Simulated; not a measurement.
# From PBE to G0W0: SiC (F-43m)

Wanted: the gap of SiC (F-43m) with a many-body correction, and the time that it takes.

Program: an electronic-structure code. Level of theory: PBE, then G0W0 on it, plane waves, PAW. Results are calculated unless marked as measured.

**The experiments to reproduce.**

- Gap 2.4 eV: Tauc optical (indirect) gap of annealed polycrystalline 3C-SiC; UV-VIS spectroscopic ellipsometry, Tauc analysis; film (CVD ultrathin polycrystalline film, annealed, about 5 nm grains) (“On-Demand CMOS-Compatible Fabrication of Ultrathin Self-Aligned SiC Nanowire Arrays”, 2018, pmc:6267454).

- Gap 2.39 eV: band gap at cryogenic temperature; bulk crystal (literature value) (quoted in “Silicon carbide diodes for neutron detection”, 2020, arxiv:2009.14696).

## (1) The structure

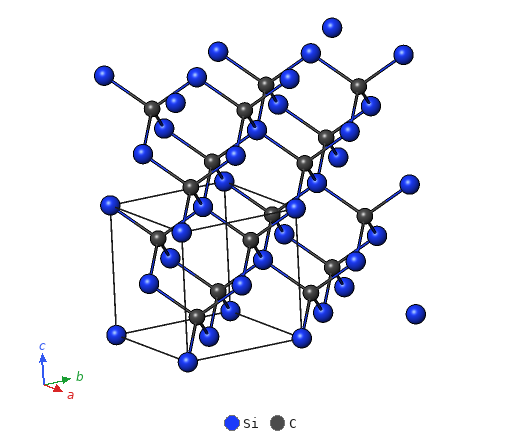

Start, viewed from a free direction; silicon blue, carbon dark grey. 1×2×2 cells are drawn. This picture shows the conventional cell, with its axes. Bonds to atoms that aren't drawn are left out. Some periodic images of atoms are drawn too.

The cell and positions come from the Crystallography Open Database and are kept as given unless a step says otherwise.

## (2) The PBE band structure

Levels along a band path and on the mesh show where this functional puts the band edges.

This step: DFT, PBE, plane waves, PAW; PAW set soft_1.

File input.yaml:

```yaml
crystal:
  lattice:
    - [0.0, 2.179, 2.179]
    - [2.179, 0.0, 2.179]
    - [2.179, 2.179, 0.0]
  atoms:
    - { symbol: Si, position: [0.0, 0.0, 0.0] }
    - { symbol: C, position: [0.25, 0.25, 0.25] }
kpoints:
  mp_grid: { grid: [10, 10, 10] }
  band_path:
    path:
      - [[0.0, 0.0, 0.0], [-0.5, -0.5, 0.0], [-0.375, -0.375, 0.25]]
      - [[-0.375, 0.0, 0.375], [0.0, 0.0, 0.0], [0.0, 0.0, 0.5], [-0.5, -0.25, 0.25], [-0.5, -0.5, 0.0]]
    npoints: 10
hamiltonian:
  xc: pbe
  pseudopotentials: { kind: paw, paw: { folder: soft_1 } }
scf:
  occupations: { method: fermi_dirac, width: 0.02 }
  n_extra_bands: 4
output:
  eigenvalues: true
  write_density: true
  write_potential: true
  elf: true
  volumetric_format: npy
```

Command:

```console
$ dft run input.yaml --threads 3 --pin off --max-ram 92160MiB --backend cuda --events-out ev --progress --plain --runs-dir out --devices 1 --max-vram 13GiB
```

Numbers of over 12 decimals in the logs are rounded to 6 here.

Output:

```text
scf.n_extra_bands = 4 over 4 filled bands (N_el = 8.0): the run solves 8 bands
GPUs: using 1 of 1 available (devices: 1).
Engine: dft, x86_64-unknown-linux-gnu
Pseudopotentials: kind: paw
Pseudopotential: Si, paw, valence charge 4, recommended cutoff 420 eV (normal), soft_1/Si.paw
Pseudopotential: C, paw, valence charge 4, recommended cutoff 420 eV (normal), soft_1/C.paw
Functional definition: PBE
  parameter kappa = 0.804
  parameter beta = 0.066725
  exchange = pbe_x(kappa = kappa, mu = beta*pi^2/3)
  correlation = pbe_c(beta = beta)
device memory: the entry about to start is reckoned to put 1.0 GiB on a device that reports 64.9 GiB free (of which the cap on the GPU budget leaves the run 13.0 GiB)
GPU FFT provider: cuFFT
GPU libraries: cuBLAS 13.8.2, cuFFT 12.4.0, cuSOLVER 12.3.4
Crystal: 2 atoms, lattice volume = 20.692 Å³
Basis set: ecut = 420 eV, 411 PW (Γ)
Bands: 8, of which v1, the nominal top of the filled ones, is band 4 counted from 1 (3 counted from 0)
Symmetry: 24 space group operations
Space group: F-43m (ITA 216), of the structure as read, at distance tolerance 2.7e-5 Å
k-points: 47 of 1000 (time reversal used)
Non-local potential: Si, projectors of the file, l = 0: 2, l = 1: 2, l = 2: 1
Non-local potential: C, projectors of the file, l = 0: 2, l = 1: 2, l = 2: 1
PAW form: soft (Blöchl's): semilocal exchange-correlation on the pseudo side does not see the compensation charge
PAW one-centre angular grid: Si, 110 points (default); XC on 64 Gauss nodes
PAW one-centre angular grid: C, 110 points (default); XC on 64 Gauss nodes
Initial density: superposition of atomic densities (chi_scale 0.1, normalization cell, long waves kept (reshape's long-wave potential 0.00 eV rms))
Initial wavefunctions: pseudopotential atomic-orbital guess
GPU buffer pool allocated for 13824 grid points (all kernels)
GPU transforms: local potential and band sums: pruned to the plane-wave sphere, on 24×24×24
Functional: x = pbe(κ = 0.804, μ = 0.219515), c = pbe(β = 0.066725)
SCF iter   1: F=—  HF=-888.656756 eV  |F-HF|=—  |Δ(HF+E_count)|=         —  Δρ=1.38e-1  dr2=4.85e0  ethr=3.10e-3  ⟨swp⟩=6.0  Hψ=3155  notcnv=0
preconditioner: auto → none  [insulator: Δε(μ)=3.270 eV  Ē_g=14.739 eV  σ=0.020 eV  W_gap=1.00  n_scr=0 (ndim 8)  ℏωp=23.1 eV  f_vac=0.000  D(μ)=0.00/eV (n_scr^D=0)  ε∞_Penn≈3.5]
SCF iter   2: F=—  HF=-887.238465 eV  |F-HF|=—  |Δ(HF+E_count)|=    1.42e0  Δρ=4.96e-2  dr2=3.18e-1  ethr=3.10e-3  ⟨swp⟩=3.1  Hψ=1302  notcnv=0
SCF iter   3: F=—  HF=-887.161629 eV  |F-HF|=—  |Δ(HF+E_count)|=   7.68e-2  Δρ=1.98e-2  dr2=4.20e-2  ethr=3.10e-3  ⟨swp⟩=2.1  Hψ=953  notcnv=0
SCF iter   4: F=—  HF=-887.159591 eV  |F-HF|=—  |Δ(HF+E_count)|=   2.04e-3  Δρ=1.36e-3  dr2=2.43e-4  ethr=5.25e-4  ⟨swp⟩=2.0  Hψ=564  notcnv=0
SCF iter   5: F=—  HF=-887.159692 eV  |F-HF|=—  |Δ(HF+E_count)|=   1.01e-4  Δρ=2.10e-4  dr2=3.03e-6  ethr=3.04e-6  ⟨swp⟩=2.4  Hψ=564  notcnv=0
SCF iter   6: F=—  HF=-887.159684 eV  |F-HF|=—  |Δ(HF+E_count)|=   7.92e-6  Δρ=3.90e-5  dr2=1.63e-7  ethr=1.25e-9  ⟨swp⟩=5.0  Hψ=1874  notcnv=0
SCF iter   7: F=-887.159684 eV  HF=-887.159684 eV  |F-HF|=6.19e-10  |Δ(HF+E_count)|=   3.40e-8  Δρ=4.72e-6  dr2=2.15e-9  ethr=1.25e-9  ⟨swp⟩=2.1  Hψ=971  notcnv=0
SCF 1 converged in 7 iterations: F = -887.159684 eV  dr2 = 2.15e-9
  greatest PAW one-centre occupation: 0.647 electrons in one spin orbital (limit 2), on the C atom at site 1 (counted from 0), in its partial waves of l = 0
device memory: the entry about to start is reckoned to put 0.6 GiB on a device that reports 65.1 GiB free (of which the cap on the GPU budget leaves the run 13.0 GiB)
NSCF: frozen V_eff on 62 k-points, pencils in batches of 32, up to order 40
SCF converged after 7 iterations
Free energy (F): -887.159684 eV
Harris-Foulkes:  -887.159684 eV  (|F-HF|=6.19e-10)
Internal energy: -887.159684 eV  (E = F + TS)
E sigma→0 (E₀):  -887.159684 eV
Fermi energy:    10.162257 eV
--- Per-component energies (eV) ---
  E_band       = 28.683526
  E_kinetic    = 133.356650
  E_local      = -95.415336  (includes V_loc(G=0)·N_el)
  E_nonlocal   = 45.159541
  E_hartree    = 31.828174
  E_xc         = -105.666454
  E_vxc        = -108.692444  (∫ρ·V_xc dr)
  E_paw        = -611.638530  (= ΣΔE_a)
  E_vpaw       = -9.381395  (= ΣTr[D̂ρ^β])
  E_aug_tail   = 0.000051  (compensation charges beyond the density's cutoff)
  E_ewald      = -284.783780
  E_smearing   = -0.000000  (= −TS)
  E_closure    = 0.000000  (closes the sum)
  Σ components = -887.159684   (vs F -887.159684, Δ=0.00e0)
--- Band table (eV; the first three rows and the last of 47) ---
  k-point 0: bands = ["-5.9263", "9.4816", "9.4816", "9.4816", "15.6867", "16.7875", "16.7875", "16.7875"]
  k-point 1: bands = ["-5.7310", "8.4723", "9.3477", "9.3477", "15.9553", "17.0301", "17.0301", "17.0552"]
  k-point 2: bands = ["-5.1538", "6.3519", "9.0402", "9.0402", "15.6744", "17.3885", "17.3885", "18.2476"]
  k-point 46: bands = ["-0.7013", "2.3427", "4.6840", "4.9056", "14.1656", "17.5374", "19.5009", "20.6791"]
```

Run time: 11 s. Hardware: 1 × NVIDIA H100 80GB HBM3 (shared by 6 runs) with 3 threads of AMD EPYC 7R13 (Zen 3), shared host; peak memory 0.85 GiB; 3.2 s of CPU time.

Reading the cycles: dr2 is the Hartree energy of the density residual (eV), the measure of convergence; HF is the Harris–Foulkes estimate of the energy, which meets the free energy F at convergence.

Numbers from this step:

- filled bands: 4
- gap: 1.360 eV
- valence top at: Γ
- conduction bottom at: X
- least direct gap: 4.550 eV

Over mesh and path the gap is 1.360 eV, from k = Γ to k = (-0.500, -0.500, 0.000). The least direct gap found is 4.550 eV, at k = (-0.500, -0.500, 0.000).

Electronic bands along the path, in eV, zero at the top of the highest nominally filled band; v1 is the highest filled band, c1 the lowest empty one:

```tsv
point	v4	v3	v2	v1	c1	c2	c3	c4
Γ	-15.41	0.00	0.00	0.00	6.21	7.31	7.31	7.31
X	-10.39	-7.80	-3.19	-3.19	1.36	4.33	14.01	14.01
U	-10.39	-7.28	-5.54	-2.60	3.11	7.77	11.83	12.44
jump to K	-10.39	-7.28	-5.54	-2.60	3.11	7.77	11.83	12.44
Γ	-15.41	0.00	0.00	0.00	6.21	7.31	7.31	7.31
L	-11.84	-8.54	-1.05	-1.05	5.43	7.23	7.23	10.04
W	-10.16	-7.03	-4.99	-4.69	5.21	9.43	9.45	9.77
X	-10.39	-7.80	-3.19	-3.19	1.36	4.33	14.01	14.01
```

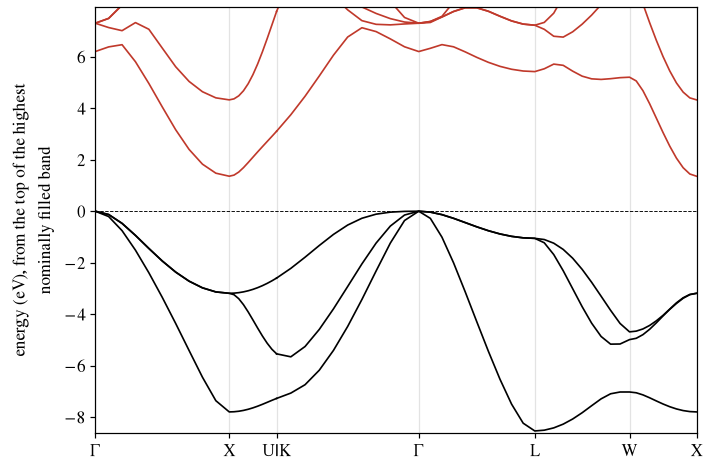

Electronic bands along the path; lines of filled and empty bands in two colours.

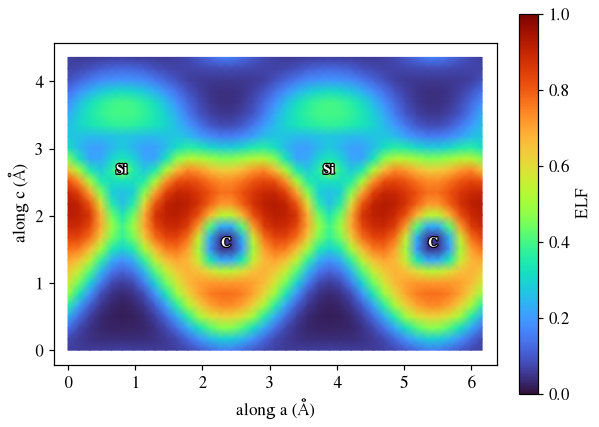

ELF in the ac plane of a cell with a along [110], b along [-110] and c along [001] of the cube at fractional y = 0.000, with atoms of Si and C within 0.2 Å of it. It is the smooth field of the valence electrons, not physical close to the nuclei. The map starts off the cell's origin, so that atoms lie inside it.

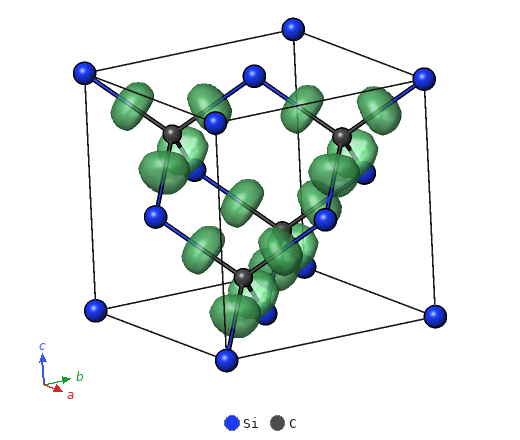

Surface of ELF = 0.84. Bonds to atoms that aren't drawn are left out.

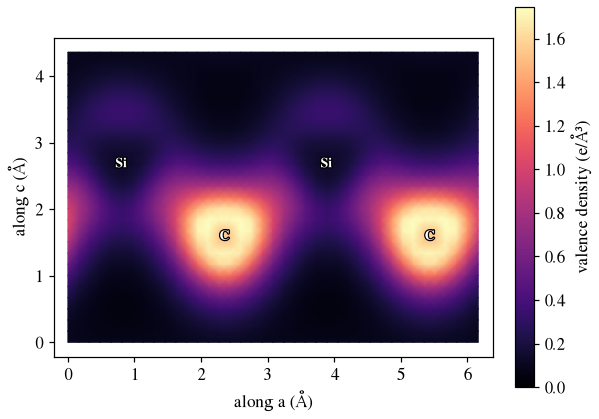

Valence density in the ac plane of a cell with a along [110], b along [-110] and c along [001] of the cube at fractional y = 0.000, with atoms of Si and C within 0.2 Å of it. It is the smooth field of the valence electrons, not physical close to the nuclei. The map starts off the cell's origin, so that atoms lie inside it.

## (3) The quasiparticle correction

G0W0 replaces the xc potential by a self-energy built once from the orbitals of the start. Levels are corrected in the window of bands that the input names, at points of the mesh.

This step: G0W0 on PBE, plane waves, PAW.

File input.yaml:

```yaml
crystal:
  lattice:
    - [0.0, 2.179, 2.179]
    - [2.179, 0.0, 2.179]
    - [2.179, 2.179, 0.0]
  atoms:
    - { symbol: Si, position: [0.0, 0.0, 0.0] }
    - { symbol: C, position: [0.25, 0.25, 0.25] }
kpoints:
  mp_grid: { grid: [10, 10, 10] }
hamiltonian:
  xc: pbe
  pseudopotentials: { kind: paw, source: dft }
scf:
  occupations: { method: fixed }
gw:
  n_empty_bands: 557
  ecut_chi: 520
  qp_bands: [v2, c2]
  qp_kpoints: band_edges
  screening: { model: contour_deformation }
```

Output:

```text
GPUs: using 1 of 1 available (devices: 1).
[...]
GPU FFT provider: cuFFT
GPU libraries: cuBLAS 13.8.2, cuFFT 12.4.0, cuSOLVER 12.3.4
Crystal: 2 atoms, lattice volume = 20.692 Å³
Basis set: ecut = 820 eV, 1067 PW (Γ)
Bands: 8, of which v1, the nominal top of the filled ones, is band 4 counted from 1 (3 counted from 0)
Symmetry: 24 space group operations
[...]
k-points: 47 of 1000 (time reversal used)
[...]
GPU buffer pool allocated for 27000 grid points (all kernels)
[...]
SCF iter   1: F=—  HF=-888.595592 eV  |F-HF|=—  |Δ(HF+E_count)|=         —  Δρ=1.40e-1  dr2=4.92e0  ethr=3.10e-3  ⟨swp⟩=4.9  Hψ=2701  notcnv=0  defer=85
[...]
SCF iter   7: F=-887.071282 eV  HF=-887.071282 eV  |F-HF|=2.93e-9  |Δ(HF+E_count)|=   3.40e-8  Δρ=7.18e-6  dr2=7.00e-9  ethr=1.25e-9  ⟨swp⟩=3.8  Hψ=1445  notcnv=0
SCF 1 converged in 7 iterations: F = -887.071282 eV  dr2 = 7.00e-9
[...]
NSCF: frozen V_eff on 47 k-points, pencils in batches of 32, up to order 32
the band table was solved once the SCF had ended and its energy, with any forces and stress, was formed, with the checks that follow a solve (3403 applications of the Hamiltonian). They found nothing against the state; the energy, forces and stress were not computed again (output.eigenvalues in the input reference)
[...]
NSCF: frozen V_eff on 47 k-points
G₀W₀ screening: q 1/47
[... further progress lines ...]
[...]
SCF converged after 7 iterations
Free energy (F): -887.071282 eV
[...]
Internal energy: -887.071282 eV  (E = F + TS)
E sigma→0 (E₀):  -887.071282 eV
Fermi energy:    9.506520 eV
[...]
--- Band table (eV; the first three rows and the last of 47) ---
[...]
--- G₀W₀: contour deformation, 8 samples at zero and on the imaginary axis and 3 off it, 1000 q-points, 557 empty bands' worth ---
  eigenvalues of the whole cell's RPA ε∞ on this k-mesh (on a slab, of 1 + 4πα/V) = 6.6091, 6.6091, 6.6091; static W/v taken at q = 0 is 0.151305
  bands read: the sum over 561 bands ends inside a degenerate multiplet in 2 slots, whose members it reads at an even weight; the widest, k=0: bands 560 to 562 (counted from 1) at 2/3 each
  gw.qp_kpoints: band_edges: 17 of 47 stored k-points solved, in 1 pass; an edge of the gap read off the rows below is read off those points alone
    valence top: of the k-points left out ik 7 came nearest to being solved in a further pass, in band 4 (counted from 1, as in the quasiparticle table): it holds the edge there only if its correction is more favourable than any solved in that band by at least 0.625 eV; those differ by 0.177 eV
    conduction bottom: of the k-points left out ik 28 came nearest to being solved in a further pass, in band 5 (counted from 1, as in the quasiparticle table): it holds the edge there only if its correction is more favourable than any solved in that band by at least 0.642 eV; those differ by 0.231 eV
    ik  band        ε_KS         Σx   Σc(E_QP)       V_xc       Z   E_QP_lin       E_QP  E_QP is
     0     3      9.5065   -18.2184     1.6242   -15.7019  0.7883     8.6086     8.6142  root
     0     4      9.5065   -18.2184     1.6242   -15.7019  0.7883     8.6086     8.6142  root
     0     5     15.7202    -9.6705    -5.5200   -15.4102  0.7818    15.9404    15.9399  root
     0     6     16.8074    -8.0819    -5.3646   -13.8582  0.7963    17.2207    17.2192  root
     1     3      9.3723   -18.2332     1.6619   -15.6694  0.7878     8.4646     8.4704  root
     1     4      9.3723   -18.2332     1.6619   -15.6694  0.7878     8.4646     8.4704  root
     1     5     15.9852    -9.2002    -5.4754   -14.9299  0.7851    16.2402    16.2395  root
     1     6     17.0510    -8.0240    -5.4601   -13.9058  0.7934    17.4743    17.4726  root
     2     3      9.0644   -18.3008     1.7590   -15.6169  0.7866     8.1331     8.1394  root
     2     4      9.0644   -18.3008     1.7590   -15.6169  0.7866     8.1331     8.1394  root
     2     5     15.7000    -8.8348    -5.2695   -14.4064  0.7953    16.0029    16.0021  root
     2     6     17.4116    -7.7030    -5.6043   -13.7439  0.7895    17.8501    17.8482  root
     3     3      8.7473   -18.4098     1.8683   -15.5920  0.7852     7.7907     7.7978  root
     3     4      8.7473   -18.4098     1.8683   -15.5920  0.7852     7.7907     7.7978  root
     3     5     15.2924    -8.9374    -5.1493   -14.3978  0.7992    15.6043    15.6035  root
     3     6     17.2764    -7.1167    -5.5390   -13.0901  0.7926    17.7128    17.7109  root
     4     3      8.5279   -18.5059     1.9474   -15.5917  0.7840     7.5534     7.5611  root
     4     4      8.5279   -18.5059     1.9474   -15.5917  0.7840     7.5534     7.5611  root
     4     5     15.0227    -9.0657    -5.0830   -14.4641  0.8011    15.3388    15.3380  root
     4     6     16.9008    -6.7819    -5.4041   -12.6105  0.7977    17.3271    17.3254  root
     5     3      8.4510   -18.5435     1.9756   -15.5950  0.7836     7.4703     7.4782  root
     5     4      8.4510   -18.5435     1.9756   -15.5950  0.7836     7.4703     7.4782  root
     5     5     14.9319    -9.1186    -5.0620   -14.4976  0.8017    15.2498    15.2490  root
     5     6     16.7335    -6.6954    -5.3505   -12.4658  0.7994    17.1550    17.1535  root
     6     3      9.0327   -18.1689     1.7583   -15.4884  0.7868     8.1042     8.1105  root
     6     4      9.0327   -18.1689     1.7583   -15.4884  0.7868     8.1042     8.1105  root
     6     5     15.9769    -8.1873    -5.2605   -13.7253  0.7948    16.2551    16.2544  root
     6     6     16.5262    -9.3694    -5.6214   -15.3535  0.7819    16.8902    16.8889  root
    10     3      7.7036   -18.4896     2.1805   -15.3119  0.7794     6.6970     6.7065  root
    10     4      8.1613   -18.4759     2.0566   -15.4326  0.7824     7.1660     7.1745  root
    10     5     15.0897    -7.9705    -5.0922   -13.4058  0.8013    15.4338    15.4328  root
    10     6     16.4719    -7.5426    -5.3386   -13.2269  0.7963    16.8186    16.8176  root
    12     3      7.5577   -18.3365     2.2202   -15.1160  0.7788     6.5478     6.5575  root
    12     4      8.7775   -18.4832     1.8610   -15.6717  0.7852     7.8199     7.8270  root
    12     5     15.6940    -8.6091    -5.2566   -14.2212  0.7956    16.0506    16.0495  root
    12     6     16.9226    -7.0592    -5.4707   -12.8819  0.7929    17.2758    17.2746  root
    13     3      7.8563   -18.1862     2.1108   -15.0923  0.7811     6.8643     6.8732  root
    13     4      9.1725   -18.4235     1.7337   -15.7673  0.7868     8.2437     8.2500  root
    13     5     16.1202    -8.6306    -5.3592   -14.3287  0.7923    16.4601    16.4591  root
    13     6     17.2679    -7.8163    -5.6724   -13.8713  0.7850    17.6520    17.6504  root
[...]
30     3      6.3156   -18.5362     2.6677   -14.7991  0.7684     5.2320     5.2462  root
    30     4      6.3156   -18.5362     2.6677   -14.7991  0.7684     5.2320     5.2462  root
    30     5     10.8650    -7.1222    -4.0647   -11.3111  0.8184    10.9893    10.9892  root
    30     6     13.8272    -7.3988    -4.5899   -12.2926  0.8205    14.1318    14.1312  root
    43     3      5.6901   -17.8973     2.7152   -14.1369  0.7649     4.6307     4.6449  root
    43     4      5.7018   -18.3161     2.8571   -14.3938  0.7622     4.6218     4.6366  root
    43     5     12.0360    -7.5542    -4.2585   -11.9689  0.8119    12.1924    12.1922  root
    43     6     14.9542    -7.5465    -4.8415   -12.7310  0.8133    15.2980    15.2972  root
    46     3      4.7086   -18.0677     3.2504   -13.7514  0.7508     3.6300     3.6429  root
    46     4      4.9291   -17.5215     2.9371   -13.5470  0.7575     3.8798     3.8918  root
    46     5     14.1928    -7.5008    -4.8550   -12.6212  0.7986    14.4587    14.4582  root
    46     6     17.5592    -7.5574    -5.5694   -13.5606  0.7913    17.9949    17.9930  root
```

It took 2.9 min on 1 × NVIDIA H100 80GB HBM3 (shared by 6 runs) with 3 threads; peak memory 4.8 GiB; 4.9 min of CPU time.

This step gave:

```yaml
bands_summed: 561
rpa_eps_infinity_on_this_mesh_eigenvalues: 6.609, 6.609, 6.609
plane_waves_in_the_screening_matrix: 537
q_points_in_the_mesh: 1000
g0w0_gap_over_the_corrected_points: 2.375 eV
k_of_the_valence_top: 0, 0, 0
k_of_the_conduction_bottom: 0, -0.5, -0.5
starting_gap_on_the_mesh: 1.359 eV
z_at_the_valence_top: 0.7883
z_at_the_conduction_bottom: 0.8184
least_direct_g0w0_gap_over_the_corrected_points: 5.743 eV
```

Over 17 of 47 irreducible mesh points the G0W0 gap is 2.375 eV, from k = Γ to k = (0.000, -0.500, -0.500). The PBE gap of this run on the mesh is 1.359 eV. The two states that bound the G0W0 gap lie that far apart at the start, so the correction of the gap is 2.375 − 1.359 = +1.016 eV. The start of this run differs from the step before in files (soft_1 PAW and hard PAW) and plane-wave cutoff (420 eV and 820 eV).

(Continued in part 2 of 2.)

[Paths, hosts, dates, memory and timing lines, banners, echoed tables and standing remarks are left out of the program output.]

[Logs are printed without paths, hosts, clocks, repeated set-up lines and the standing remarks that a program may print on its own settings, such as how far it seeks lower states.]

[Runs of the session that timed out or met a known fault of the program may be left out.]

[Cells called generated may have been cut or substituted from an entry of the Crystallography Open Database or the Materials Project.]

[Hosts, paths, dates, database ids (printed as entryN), source tags and the programs' standing remarks are cut or masked in the printed files.]

[Where an RPA ε∞ is given, it is that of the G0W0 mesh and is not shown converged in it. Names of k-points follow the symmetry that the program found, which can be lower than the space group named. Band edges on a path are those of the sampled points; other points can move an edge, and change direct to indirect where valleys lie close.]

[Hybrid gaps are those of their k-mesh and are not shown converged in it.]
